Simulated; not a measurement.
## Run report: ScIr, geometry relaxation (part 1 of 2)

ScIr (Pm-3m, 2 atoms in the cell), computed with DFT PBEsol, scalar-relativistic, plane waves, PAW, no spin polarisation.

The structure was made by swapping elements on the sites of another compound; it need not be a known phase. It belongs to a series of runs on one base structure; here: Os -> Ir, Ti -> Sc on all its sites, cell and atoms relaxed.

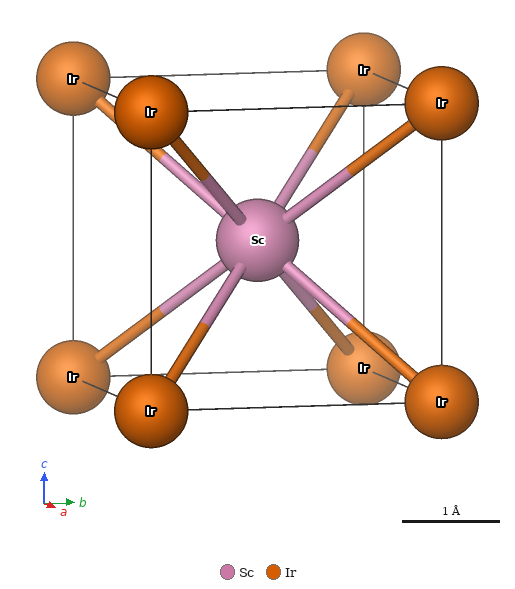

Fig. 1: The structure as given in the input (ball-and-stick view of the cell of the calculation, seen slightly off an axis). An atom can appear more than once, as a periodic image. Near neighbours in the periodic cell (some may lie outside the picture): Sc has 8 Ir at 2.69 Å; Ir has 8 Sc at 2.69 Å.

### The input
```yaml
crystal:
  lattice:
    - [3.1104131804, 0.0, 0.0]
    - [0.0, 3.1104131804, 0.0]
    - [0.0, 0.0, 3.1104131804]
  atoms:
    - { symbol: Sc, position: [0.5, 0.5, 0.5] }
    - { symbol: Ir, position: [0.0, 0.0, 0.0] }
basis:
  ecutwfc: 420
kpoints:
  mp_grid: { grid: [6, 6, 6] }
hamiltonian:
  xc: pbesol
scf:
  occupations: { method: gaussian, width: 0.1 }
output:
  forces: true
  stress: true
  eigenvalues: true
relax:
  adjacent_minimum: "off"
  f_tol: 0.05
  max_steps: 60
  cell: { stress_tol: 0.5 }
```

Launch command:
```bash
dft run input.yaml --threads 1 --pin off --max-ram 2560MiB --backend cpu --events-out ev --progress --plain --runs-dir out
```

### The program's output
```
Engine: dft, aarch64-unknown-linux-gnu
Pseudopotentials: kind: paw
Pseudopotential: Sc, paw, valence charge 11, recommended cutoff 420 eV (normal), Sc.paw
Pseudopotential: Ir, paw, valence charge 17, recommended cutoff 420 eV (normal), Ir.paw
Functional definition: PBEsol
  exchange = pbesol_x
  correlation = pbesol_c
Crystal: 2 atoms, lattice volume = 30.092 Å³
Basis set: ecut = 420 eV, 619 PW (Γ), exchange–correlation on 48×48×48 points (8 copies of the dense FFT grid, shifted against one another)
Bands: 18, of which v1, the nominal top of the filled ones, is band 14 counted from 1 (13 counted from 0)
Symmetry: 48 space group operations
Space group: Pm-3m (ITA 221), of the structure as read, at distance tolerance 3.1e-5 Å
k-points: 20 of 216
Non-local potential: Sc, projectors of the file, l = 0: 3, l = 1: 2, l = 2: 3, l = 3: 1
Non-local potential: Ir, projectors of the file, l = 0: 3, l = 1: 2, l = 2: 2, l = 3: 1
PAW form: soft (Blöchl's): semilocal exchange-correlation on the pseudo side does not see the compensation charge
PAW frozen core: Sc, regenerated for the run's functional, and the local potential with it (the file was generated under x = pbe(κ = 0.804, μ = 0.2195149727645171), c = pbe(β = 0.06672455060314922))
PAW frozen core: Ir, regenerated for the run's functional, and the local potential with it (the file was generated under x = pbe(κ = 0.804, μ = 0.2195149727645171), c = pbe(β = 0.06672455060314922))
PAW one-centre angular grid: Sc, 590 points (default); XC on 64 Gauss nodes
PAW one-centre angular grid: Ir, 590 points (default); XC on 64 Gauss nodes
Initial density: superposition of atomic densities (neutral atoms: chi_scale 0, normalization atom), corrected by the library's trained network
Initial wavefunctions: pseudopotential atomic-orbital guess
Functional: x = pbesol(κ = 0.804, μ = 0.12345679012345678), c = pbesol(β = 0.046)
SCF iter   1: F=—  HF=-13912.186308 eV  |F-HF|=—  |Δ(HF+E_count)|=         —  Δρ=1.59e-2  dr2=1.30e-1  ethr=1.77e-3  ⟨swp⟩=4.0  Hψ=1417  notcnv=0
preconditioner: auto → none  [insulator: Δε(μ)=0.248 eV  Ē_g=13.770 eV  σ=0.100 eV  W_gap=0.83  n_scr=6 (ndim 8)  ℏωp=28.7 eV  f_vac=0.000  D(μ)=0.53/eV (n_scr^D=0)  ε∞_Penn≈5.3]
SCF iter   2: F=—  HF=-13912.168085 eV  |F-HF|=—  |Δ(HF+E_count)|=   1.82e-2  Δρ=5.62e-3  dr2=1.76e-2  ethr=4.63e-4  ⟨swp⟩=1.3  Hψ=527  notcnv=0
SCF iter   3: F=—  HF=-13912.165054 eV  |F-HF|=—  |Δ(HF+E_count)|=   3.03e-3  Δρ=1.03e-3  dr2=5.44e-4  ethr=6.30e-5  ⟨swp⟩=1.9  Hψ=404  notcnv=0
SCF iter   4: F=—  HF=-13912.164975 eV  |F-HF|=—  |Δ(HF+E_count)|=   7.84e-5  Δρ=1.93e-4  dr2=4.48e-6  ethr=1.94e-6  ⟨swp⟩=1.9  Hψ=403  notcnv=0
SCF iter   5: F=—  HF=-13912.164983 eV  |F-HF|=—  |Δ(HF+E_count)|=   7.50e-6  Δρ=1.85e-5  dr2=9.69e-8  ethr=1.60e-8  ⟨swp⟩=2.2  Hψ=460  notcnv=0
SCF iter   6: F=-13912.164983 eV  HF=-13912.164983 eV  |F-HF|=1.71e-9  |Δ(HF+E_count)|=   1.05e-8  Δρ=3.73e-6  dr2=2.85e-9  ethr=3.46e-10  ⟨swp⟩=2.1  Hψ=1238  notcnv=0
SCF 1 converged in 6 iterations: F = -13912.164983 eV  dr2 = 2.85e-9
  greatest PAW one-centre occupation: 1.000 electrons in one spin orbital (limit 2), on the Ir atom at site 1 (counted from 0), in its partial waves of l = 0
relax step   1: F+E_penalty+E_count = -13912.16498288 eV  Δ(F+E_penalty+E_count) = +0.000e0 eV  max|allowed force component| = 2.452e-29 eV/Å  Δτ_max = 0.0000 Å  P = +16.135 GPa  Ω = 30.092 Å³  (6 SCF iters, dr2 threshold 1.00e-7 eV, accepted)
Crystal: 2 atoms, lattice volume = 34.735 Å³
Basis set: ecut = 420 eV, 691 PW (Γ), exchange–correlation on 48×48×48 points (8 copies of the dense FFT grid, shifted against one another)
Initial density: handed on by an earlier stage of this run
Initial wavefunctions: those handed on with the density
iter 1 solved again at ethr=1.81e-3 eV; its pass at ethr=3.10e-3 eV (dr2=5.07e-1 eV) is discarded
SCF iter   1: F=—  HF=-13912.266890 eV  |F-HF|=—  |Δ(HF+E_count)|=         —  Δρ=2.90e-2  dr2=5.11e-1  ethr=1.81e-3  ⟨swp⟩=1.0  Hψ=1994  notcnv=0
preconditioner: auto → none  [insulator: Δε(μ)=0.116 eV  Ē_g=5.273 eV  σ=0.100 eV  W_gap=0.50  n_scr=6 (ndim 8)  ℏωp=21.8 eV  f_vac=0.000  D(μ)=2.93/eV (n_scr^D=32)  ε∞_Penn≈18.1]
SCF iter   2: F=—  HF=-13912.208131 eV  |F-HF|=—  |Δ(HF+E_count)|=   5.88e-2  Δρ=9.65e-3  dr2=6.27e-2  ethr=1.81e-3  ⟨swp⟩=2.0  Hψ=439  notcnv=0
SCF iter   3: F=—  HF=-13912.199556 eV  |F-HF|=—  |Δ(HF+E_count)|=   8.57e-3  Δρ=1.51e-3  dr2=9.48e-4  ethr=2.24e-4  ⟨swp⟩=1.9  Hψ=510  notcnv=0
SCF iter   4: F=—  HF=-13912.199404 eV  |F-HF|=—  |Δ(HF+E_count)|=   1.52e-4  Δρ=3.25e-4  dr2=1.85e-5  ethr=3.39e-6  ⟨swp⟩=2.1  Hψ=473  notcnv=0
SCF iter   5: F=—  HF=-13912.199402 eV  |F-HF|=—  |Δ(HF+E_count)|=   1.99e-6  Δρ=4.92e-5  dr2=5.92e-7  ethr=6.59e-8  ⟨swp⟩=2.2  Hψ=485  notcnv=0
SCF iter   6: F=-13912.199402 eV  HF=-13912.199402 eV  |F-HF|=1.45e-9  |Δ(HF+E_count)|=   1.30e-8  Δρ=6.08e-6  dr2=3.87e-9  ethr=7.14e-10  ⟨swp⟩=4.1  Hψ=1127  notcnv=0
SCF 2 converged in 6 iterations: F = -13912.199402 eV  dr2 = 3.87e-9
relax step   2: F+E_penalty+E_count = -13912.19940215 eV  Δ(F+E_penalty+E_count) = -3.442e-2 eV  max|allowed force component| = 8.809e-30 eV/Å  Δτ_max = 0.0000 Å  P = -10.568 GPa  Ω = 34.735 Å³  energy of the carried Pulay correction = -1.173e-3 eV  (6 SCF iters, dr2 threshold 2.00e-7 eV, accepted)
Crystal: 2 atoms, lattice volume = 32.736 Å³
iter 1 solved again at ethr=2.00e-4 eV; its pass at ethr=3.10e-3 eV (dr2=5.59e-2 eV) is discarded
SCF iter   1: F=—  HF=-13912.285567 eV  |F-HF|=—  |Δ(HF+E_count)|=         —  Δρ=1.00e-2  dr2=5.62e-2  ethr=2.00e-4  ⟨swp⟩=1.0  Hψ=1951  notcnv=0
preconditioner: auto → none  [insulator: Δε(μ)=0.246 eV  Ē_g=5.303 eV  σ=0.100 eV  W_gap=0.90  n_scr=6 (ndim 8)  ℏωp=22.5 eV  f_vac=0.000  D(μ)=0.49/eV (n_scr^D=0)  ε∞_Penn≈19.0]
SCF iter   2: F=—  HF=-13912.278237 eV  |F-HF|=—  |Δ(HF+E_count)|=   7.33e-3  Δρ=3.29e-3  dr2=6.20e-3  ethr=2.00e-4  ⟨swp⟩=1.6  Hψ=375  notcnv=0
SCF iter   3: F=—  HF=-13912.277292 eV  |F-HF|=—  |Δ(HF+E_count)|=   9.45e-4  Δρ=5.02e-4  dr2=1.07e-4  ethr=2.21e-5  ⟨swp⟩=2.0  Hψ=421  notcnv=0
SCF iter   4: F=—  HF=-13912.277294 eV  |F-HF|=—  |Δ(HF+E_count)|=   1.57e-6  Δρ=1.21e-4  dr2=2.49e-6  ethr=3.83e-7  ⟨swp⟩=1.9  Hψ=399  notcnv=0
iter 5 did not close the SCF: its close was put off for the readings that it lacked (scf_convergence_deferred on its scf_iter line)
SCF iter   5: F=-13912.277293 eV  HF=-13912.277293 eV  |F-HF|=2.47e-8  |Δ(HF+E_count)|=   1.75e-7  Δρ=1.02e-5  dr2=3.48e-8  ethr=8.90e-9  ⟨swp⟩=2.1  Hψ=467  notcnv=0
SCF iter   6: F=-13912.277293 eV  HF=-13912.277293 eV  |F-HF|=9.46e-11  |Δ(HF+E_count)|=   4.13e-9  Δρ=1.45e-6  dr2=2.84e-10  ethr=1.24e-10  ⟨swp⟩=1.9  Hψ=1137  notcnv=0
the search or the solves at the SCF's close seem to have found levels that the self-consistency loop had missed (the run counts 1). By its estimate they hold under 1e-12 electrons; where the run keeps them, the occupations were computed again with them
SCF 3 converged in 6 iterations: F = -13912.277293 eV  dr2 = 2.84e-10
relax step   3: F+E_penalty+E_count = -13912.27729338 eV  Δ(F+E_penalty+E_count) = -7.789e-2 eV  max|allowed force component| = 1.920e-29 eV/Å  Δτ_max = 0.0000 Å  P = -1.341 GPa  Ω = 32.736 Å³  energy of the carried Pulay correction = -6.894e-4 eV  (6 SCF iters, dr2 threshold 2.00e-7 eV, accepted)
Crystal: 2 atoms, lattice volume = 32.497 Å³
iter 1 solved again at ethr=3.03e-6 eV; its pass at ethr=3.10e-3 eV (dr2=8.48e-4 eV) is discarded
SCF iter   1: F=—  HF=-13912.278495 eV  |F-HF|=—  |Δ(HF+E_count)|=         —  Δρ=1.25e-3  dr2=8.65e-4  ethr=3.03e-6  ⟨swp⟩=2.1  Hψ=1731  notcnv=0
preconditioner: auto → none  [insulator: Δε(μ)=0.201 eV  Ē_g=5.403 eV  σ=0.100 eV  W_gap=0.85  n_scr=6 (ndim 8)  ℏωp=22.6 eV  f_vac=0.000  D(μ)=0.77/eV (n_scr^D=6)  ε∞_Penn≈18.4]
SCF iter   2: F=—  HF=-13912.278382 eV  |F-HF|=—  |Δ(HF+E_count)|=   1.13e-4  Δρ=3.84e-4  dr2=8.38e-5  ethr=3.03e-6  ⟨swp⟩=1.7  Hψ=376  notcnv=0
SCF iter   3: F=—  HF=-13912.278377 eV  |F-HF|=—  |Δ(HF+E_count)|=   4.69e-6  Δρ=5.86e-5  dr2=1.26e-6  ethr=2.99e-7  ⟨swp⟩=2.0  Hψ=412  notcnv=0
iter 4 did not close the SCF: its close was put off for the readings that it lacked (scf_convergence_deferred on its scf_iter line)
SCF iter   4: F=-13912.278377 eV  HF=-13912.278377 eV  |F-HF|=5.44e-9  |Δ(HF+E_count)|=   1.41e-7  Δρ=1.39e-5  dr2=3.05e-8  ethr=4.49e-9  ⟨swp⟩=2.0  Hψ=409  notcnv=0
iter 5 did not close the SCF: its close was put off for the readings that it lacked (scf_convergence_deferred on its scf_iter line)
SCF iter   5: F=-13912.278377 eV  HF=-13912.278377 eV  |F-HF|=2.22e-10  |Δ(HF+E_count)|=   1.34e-9  Δρ=1.45e-6  dr2=4.50e-10  ethr=1.09e-10  ⟨swp⟩=2.4  Hψ=518  notcnv=0
SCF iter   6: F=-13912.278377 eV  HF=-13912.278377 eV  |F-HF|=3.64e-12  |Δ(HF+E_count)|=  5.09e-11  Δρ=1.70e-7  dr2=4.85e-12  ethr=1.61e-12  ⟨swp⟩=1.0  Hψ=1061  notcnv=0
SCF 4 converged in 6 iterations: F = -13912.278377 eV  dr2 = 4.85e-12
relax step   4: F+E_penalty+E_count = -13912.27837673 eV  Δ(F+E_penalty+E_count) = -1.083e-3 eV  max|allowed force component| = 4.372e-30 eV/Å  Δτ_max = 0.0000 Å  P = -0.019 GPa  Ω = 32.497 Å³  energy of the carried Pulay correction = -6.293e-4 eV  (6 SCF iters, dr2 threshold 2.00e-7 eV, accepted)
Initial wavefunctions: pseudopotential atomic-orbital guess (no wavefunctions were taken with the density)
iter 1 solved again at ethr=1.01e-8 eV; its pass at ethr=3.10e-3 eV (dr2=2.83e-6 eV) is discarded
SCF iter   1: F=—  HF=-13912.278809 eV  |F-HF|=—  |Δ(HF+E_count)|=         —  Δρ=3.48e-4  dr2=1.44e-6  ethr=1.01e-8  ⟨swp⟩=3.1  Hψ=2452  notcnv=0
preconditioner: auto → none  [insulator: Δε(μ)=0.190 eV  Ē_g=5.412 eV  σ=0.100 eV  W_gap=0.82  n_scr=6 (ndim 8)  ℏωp=22.6 eV  f_vac=0.000  D(μ)=0.84/eV (n_scr^D=6)  ε∞_Penn≈18.4]
SCF iter   2: F=—  HF=-13912.278832 eV  |F-HF|=—  |Δ(HF+E_count)|=   2.31e-5  Δρ=1.73e-4  dr2=3.34e-7  ethr=5.15e-9  ⟨swp⟩=1.0  Hψ=360  notcnv=0
SCF iter   3: F=—  HF=-13912.278835 eV  |F-HF|=—  |Δ(HF+E_count)|=   3.36e-6  Δρ=9.00e-6  dr2=1.07e-8  ethr=1.19e-9  ⟨swp⟩=1.3  Hψ=395  notcnv=0
iter 4 did not close the SCF: its close was put off for the readings that it lacked (scf_convergence_deferred on its scf_iter line)
SCF iter   4: F=-13912.278835 eV  HF=-13912.278835 eV  |F-HF|=3.07e-10  |Δ(HF+E_count)|=   3.49e-9  Δρ=1.93e-6  dr2=1.42e-10  ethr=3.81e-11  ⟨swp⟩=2.3  Hψ=566  notcnv=0
iter 5 did not close the SCF: its close was put off for the readings that it lacked (scf_convergence_deferred on its scf_iter line)
SCF iter   5: F=-13912.278835 eV  HF=-13912.278835 eV  |F-HF|=0.00e0  |Δ(HF+E_count)|=  3.40e-10  Δρ=1.80e-7  dr2=2.82e-12  ethr=1.00e-12  ⟨swp⟩=1.0  Hψ=360  notcnv=0
SCF iter   6: F=-13912.278835 eV  HF=-13912.278835 eV  |F-HF|=7.28e-12  |Δ(HF+E_count)|=  9.09e-12  Δρ=8.61e-9  dr2=1.23e-14  ethr=1.00e-12  ⟨swp⟩=1.3  Hψ=806  notcnv=0
SCF 5 converged in 6 iterations: F = -13912.278835 eV  dr2 = 1.23e-14
relax step   5: F+E_penalty+E_count = -13912.27883512 eV  Δ(F+E_penalty+E_count) = -4.584e-4 eV  max|allowed force component| = 3.320e-30 eV/Å  Δτ_max = 0.0000 Å  P = -0.034 GPa  Ω = 32.497 Å³  stress off target by 3.44e-2 GPa  SCF on the basis re-selected at this cell (its energy is not comparable with the rows above)  (6 SCF iters)
```

Cost: the PBEsol cell relaxation behind this (2 atoms in its input) took 3.9 s on one thread of Arm Neoverse V2, with a peak memory of 0.27 GiB. The host was shared, and the program was a development build.
